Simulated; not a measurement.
# SrC₂: infrared lines

SrC₂ in the trigonal space group R3̄m; a = 4.993 Å and c = 6.924 Å. The modes were computed with r²SCAN by linear response (a plane-wave cutoff of 500 eV and 9 × 9 × 9 k-points), at the computed lattice constants. Each line is drawn with a width of 8 cm⁻¹, chosen for the plot; the lines are those of transverse modes, and the longitudinal ones of polar modes lie higher.

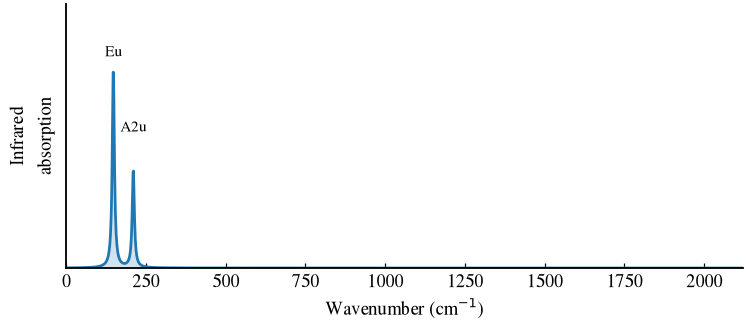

Of the 9 modes at the zone centre three are acoustic. The other 6 lie at four frequencies. The strongest infrared line is the Eu one at 148.1 cm⁻¹.

Whether SrC₂ takes this structure at room conditions isn't tested here.

Measured cost: 2 min on 4 threads of Arm Neoverse V1, shared host (DFPT phonons, r2SCAN, SrC2, 3 atoms, k-mesh 9×9×9, cutoff 500 eV).
